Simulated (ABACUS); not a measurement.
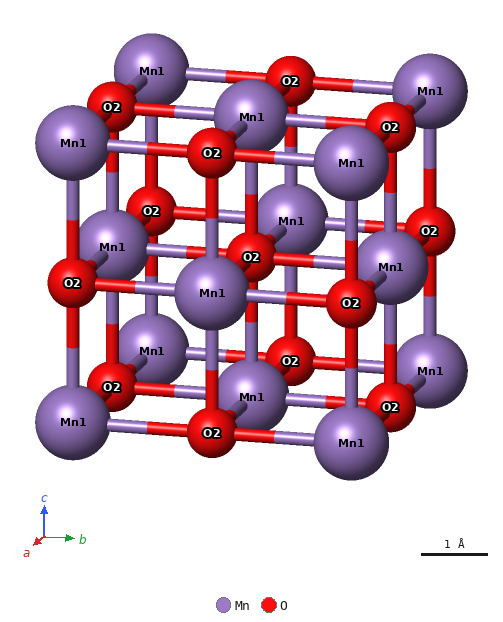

Fig. 1: The input geometry (ball-and-stick view of the cell 4 times as large as that of the calculation, set on its symmetry axes, seen slightly off an axis; atoms are numbered from 1 in the order of the input). Near neighbours in the crystal (not all of them lie inside the picture): Mn has 6 O at 2.22 Å; O has 6 Mn at 2.22 Å.

Run report: MnO, band-structure run (part 1 of 2)

- system: MnO (Fm-3m, 2 atoms in the cell)
- method: Kohn-Sham DFT of a periodic cell, PBEsol, unnamed-code NC PBE, spin-polarised (ABACUS 3.10.1)

The structure derives from a Materials Project entry. It belongs to a series of runs on one base structure; here: bands on the converged density.

The program's output
```
ABACUS v3.10.1

               Atomic-orbital Based Ab-initio Computation at UStc

 ------------------------------------------------------------------------------------

 READING GENERAL INFORMATION
                           global_out_dir = OUT.MnO/
                           global_in_card = INPUT
                               pseudo_dir = ./
                              orbital_dir =
                                    DSIZE = 4
                                    GSIZE = 1

 READING UNITCELL INFORMATION
                                    ntype = 2
                  lattice constant (Bohr) = 1.88973
              lattice constant (Angstrom) = 1

 READING ATOM TYPE 1
                               atom label = Mn
                      L=0, number of zeta = 1
                      L=1, number of zeta = 1
                      L=2, number of zeta = 1
             number of atom for this type = 1
               magnetization of element 1 = 4

 READING ATOM TYPE 2
                               atom label = O
                      L=0, number of zeta = 1
                      L=1, number of zeta = 1
                      L=2, number of zeta = 1
             number of atom for this type = 1
               magnetization of element 2 = 0

                        TOTAL ATOM NUMBER = 2
CARTESIAN COORDINATES ( UNIT =       1.889726124600 Bohr ).
    atom                   x                   y                   z     mag                  vx                  vy                  vz
tauc_Mn1            0.0000000000        0.0000000000        0.0000000000  4.0000        0.0000000000        0.0000000000        0.0000000000
tauc_O1            2.2239077028        2.2239077028        2.2239077028  0.0000        0.0000000000        0.0000000000        0.0000000000

                          Volume (Bohr^3) = 148.449
                             Volume (A^3) = 21.9978

 Lattice vectors: (Cartesian coordinate: in unit of a_0)
                   +0            +2.22391            +2.22391
             +2.22391                  +0            +2.22391
             +2.22391            +2.22391                  +0
 Reciprocal vectors: (Cartesian coordinate: in unit of 2 pi/a_0)
            -0.224829           +0.224829           +0.224829
            +0.224829           -0.224829           +0.224829
            +0.224829           +0.224829           -0.224829
 The esolver type has been set to : ksdft_pw

                PAO radial cut off (Bohr) = 10

 Read in pseudopotential file is Mn.upf
                     pseudopotential type = NC
          exchange-correlation functional = PBE
                 nonlocal core correction = 1
                        valence electrons = 15
                                     lmax = 2
                           number of zeta = 4
                     number of projectors = 6
                           L of projector = 0
                           L of projector = 0
                           L of projector = 1
                           L of projector = 1
                           L of projector = 2
                           L of projector = 2
 XC functional updated to : pbesol
          exchange-correlation functional = PBESOL
                PAO radial cut off (Bohr) = 10

 Read in pseudopotential file is O.upf
                     pseudopotential type = NC
          exchange-correlation functional = PBE
                 nonlocal core correction = 1
                        valence electrons = 6
                                     lmax = 2
                           number of zeta = 2
                     number of projectors = 5
                           L of projector = 0
                           L of projector = 0
                           L of projector = 1
                           L of projector = 1
                           L of projector = 2
 XC functional updated to : pbesol
          exchange-correlation functional = PBESOL
     initial pseudo atomic orbital number = 14
 The readin total magnetization is 4

 SETUP THE ELECTRONS NUMBER
            electron number of element Mn = 15
      total electron number of element Mn = 15
             electron number of element O = 6
       total electron number of element O = 6
            AUTOSET number of electrons:  = 21
                           occupied bands = 11
                                   NBANDS = 23
                                   NLOCAL = 18

%%%%%%%%%%%%%%%%%%%%%%%%%%%%%%%%%%%%%%%%%%%%%%%%%%%%%%%%%%%%%%%%%%%%%%%%%%%%%%%%%%%%%%%%%%%%%%%%%%%%%%%%%%
 Warning: the number of valence electrons in pseudopotential > 7 for Mn: [Ar] 3d5 4s2
 Pseudopotentials with additional electrons can yield (more) accurate outcomes, but may be less efficient.
 If you're confident that your chosen pseudopotential is appropriate, you can safely ignore this warning.
%%%%%%%%%%%%%%%%%%%%%%%%%%%%%%%%%%%%%%%%%%%%%%%%%%%%%%%%%%%%%%%%%%%%%%%%%%%%%%%%%%%%%%%%%%%%%%%%%%%%%%%%%%

 SETUP THE PLANE WAVE BASIS
 energy cutoff for charge/potential (unit:Ry) = 388
            fft grid for charge/potential = [ 40, 40, 40 ]
                        fft grid division = [ 1, 1, 1 ]
        big fft grid for charge/potential = [ 40, 40, 40 ]
                                     nbxx = 64000
                                     nrxx = 64000

 SETUP PLANE WAVES FOR CHARGE/POTENTIAL
                    number of plane waves = 19195
                         number of sticks = 955

 PARALLEL PW FOR CHARGE/POTENTIAL
     PROC   COLUMNS(POT)             PW
        1            955          19195
 --------------- sum -------------------
        1            955          19195
                            number of |g| = 234
                                  max |g| = 34.9794
                                  min |g| = 0

----------- Double Check Mixing Parameters Begin ------------
mixing_type: broyden
mixing_beta: 0.4
mixing_gg0: 1
mixing_gg0_min: 0.1
mixing_beta_mag: 1.6
mixing_gg0_mag: 0
mixing_ndim: 8
----------- Double Check Mixing Parameters End ------------

 SETUP K-POINTS
                                    nspin = 2
                                   nkstot = 102
K-POINTS DIRECT COORDINATES
 KPOINTS    DIRECT_X    DIRECT_Y    DIRECT_Z  WEIGHT
       1  0.00000000  0.00000000  0.00000000  1.0000
       2  0.05000000  0.00000000  0.05000000  1.0000
       3  0.10000000  0.00000000  0.10000000  1.0000
       4  0.15000000  0.00000000  0.15000000  1.0000
       5  0.20000000  0.00000000  0.20000000  1.0000
       6  0.25000000  0.00000000  0.25000000  1.0000
       7  0.30000000  0.00000000  0.30000000  1.0000
       8  0.35000000  0.00000000  0.35000000  1.0000
       9  0.40000000  0.00000000  0.40000000  1.0000
      10  0.45000000  0.00000000  0.45000000  1.0000
      11  0.50000000  0.00000000  0.50000000  1.0000
      12  0.50000000  0.02500000  0.52500000  1.0000
      13  0.50000000  0.05000000  0.55000000  1.0000
      14  0.50000000  0.07500000  0.57500000  1.0000
      15  0.50000000  0.10000000  0.60000000  1.0000
      16  0.50000000  0.12500000  0.62500000  1.0000
      17  0.50000000  0.15000000  0.65000000  1.0000
      18  0.50000000  0.17500000  0.67500000  1.0000
      19  0.50000000  0.20000000  0.70000000  1.0000
      20  0.50000000  0.22500000  0.72500000  1.0000
      21  0.50000000  0.25000000  0.75000000  1.0000
      22  0.48750000  0.26250000  0.75000000  1.0000
      23  0.47500000  0.27500000  0.75000000  1.0000
      24  0.46250000  0.28750000  0.75000000  1.0000
      25  0.45000000  0.30000000  0.75000000  1.0000
      26  0.43750000  0.31250000  0.75000000  1.0000
      27  0.42500000  0.32500000  0.75000000  1.0000
      28  0.41250000  0.33750000  0.75000000  1.0000
      29  0.40000000  0.35000000  0.75000000  1.0000
      30  0.38750000  0.36250000  0.75000000  1.0000
[... 72 further k points ...]

           k-point number in this process = 26
       minimum distributed K point number = 25
                             nks(nspin=2) = 52
                          nkstot(nspin=2) = 204

[... K-POINTS CARTESIAN COORDINATES: 52 rows ...]

[... K-POINTS DIRECT COORDINATES: 52 rows ...]

 SETUP PLANE WAVES FOR WAVE FUNCTIONS
     energy cutoff for wavefunc (unit:Ry) = 97
              fft grid for wave functions = [ 40, 40, 40 ]
                    number of plane waves = 3119
                         number of sticks = 283

 PARALLEL PW FOR WAVE FUNCTIONS
     PROC   COLUMNS(POT)             PW
        1            283           3119
 --------------- sum -------------------
        1            283           3119

 SETUP NONLOCAL PSEUDOPOTENTIALS IN PLANE WAVE BASIS
 Mn non-local projectors:
 projector 1 L=0
 projector 2 L=0
 projector 3 L=1
 projector 4 L=1
 projector 5 L=2
 projector 6 L=2
 O non-local projectors:
 projector 1 L=0
 projector 2 L=0
 projector 3 L=1
 projector 4 L=1
 projector 5 L=2
      TOTAL NUMBER OF NONLOCAL PROJECTORS = 31

 Init Non-Local PseudoPotential table :
 Init Non-Local-Pseudopotential done.

                                     npwx = 2421

 Make real space PAO into reciprocal space.
       max mesh points in Pseudopotential = 1001
     dq(describe PAO in reciprocal space) = 0.01
                                    max q = 1186

 number of pseudo atomic orbitals for Mn is 4
WARNING: norm of atomic wavefunction # 4 of atomic type Mn is 0.999871, renormalized

 number of pseudo atomic orbitals for O is 2

 -------------------------------------------
 NONSELF-CONSISTENT
 -------------------------------------------
                                 init_chg = file
 try to read charge from file
 Read in the charge density: OUT.MnO//MnO-CHARGE-DENSITY.restart

 PW ALGORITHM --------------- ION=   1  ELEC=   1--------------------------------
 k(1/204) Iter steps (avg)=8 threshold=1e-07
 k(2/204) Iter steps (avg)=9 threshold=1e-07
 k(3/204) Iter steps (avg)=9 threshold=1e-07
 k(4/204) Iter steps (avg)=10 threshold=1e-07
 k(5/204) Iter steps (avg)=10 threshold=1e-07
 k(6/204) Iter steps (avg)=10 threshold=1e-07
 k(7/204) Iter steps (avg)=11 threshold=1e-07
 k(8/204) Iter steps (avg)=13 threshold=1e-07
 k(9/204) Iter steps (avg)=15 threshold=1e-07
 k(10/204) Iter steps (avg)=11 threshold=1e-07
 k(11/204) Iter steps (avg)=11 threshold=1e-07
 k(12/204) Iter steps (avg)=11 threshold=1e-07
 k(13/204) Iter steps (avg)=14 threshold=1e-07
 k(14/204) Iter steps (avg)=12 threshold=1e-07
 k(15/204) Iter steps (avg)=11 threshold=1e-07
 k(16/204) Iter steps (avg)=11 threshold=1e-07
 k(17/204) Iter steps (avg)=15 threshold=1e-07
 k(18/204) Iter steps (avg)=19 threshold=1e-07
 k(19/204) Iter steps (avg)=21 threshold=1e-07
 k(20/204) Iter steps (avg)=14 threshold=1e-07
 k(21/204) Iter steps (avg)=13 threshold=1e-07
 k(22/204) Iter steps (avg)=16 threshold=1e-07
 k(23/204) Iter steps (avg)=25 threshold=1e-07
 k(24/204) Iter steps (avg)=25 threshold=1e-07
 k(25/204) Iter steps (avg)=26 threshold=1e-07
 k(26/204) Iter steps (avg)=28 threshold=1e-07
 k(27/204) Iter steps (avg)=8 threshold=1e-07
 k(28/204) Iter steps (avg)=8 threshold=1e-07
 k(29/204) Iter steps (avg)=9 threshold=1e-07
 k(30/204) Iter steps (avg)=13 threshold=1e-07
 k(31/204) Iter steps (avg)=10 threshold=1e-07
 k(32/204) Iter steps (avg)=10 threshold=1e-07
 k(33/204) Iter steps (avg)=12 threshold=1e-07
 k(34/204) Iter steps (avg)=13 threshold=1e-07
 k(35/204) Iter steps (avg)=19 threshold=1e-07
 k(36/204) Iter steps (avg)=11 threshold=1e-07
 k(37/204) Iter steps (avg)=10 threshold=1e-07
 k(38/204) Iter steps (avg)=11 threshold=1e-07
 k(39/204) Iter steps (avg)=11 threshold=1e-07
 k(40/204) Iter steps (avg)=14 threshold=1e-07
 k(41/204) Iter steps (avg)=13 threshold=1e-07
 k(42/204) Iter steps (avg)=15 threshold=1e-07
 k(43/204) Iter steps (avg)=15 threshold=1e-07
 k(44/204) Iter steps (avg)=20 threshold=1e-07
 k(45/204) Iter steps (avg)=20 threshold=1e-07
 k(46/204) Iter steps (avg)=24 threshold=1e-07
 k(47/204) Iter steps (avg)=17 threshold=1e-07
 k(48/204) Iter steps (avg)=23 threshold=1e-07
```

The ABACUS run behind this: 2 atoms in its input, one SCF iteration, on 4 MPI ranks of Intel Xeon Platinum 8375C (Ice Lake). Command: `OMP_NUM_THREADS=1 mpirun -np 4 abacus > log`.
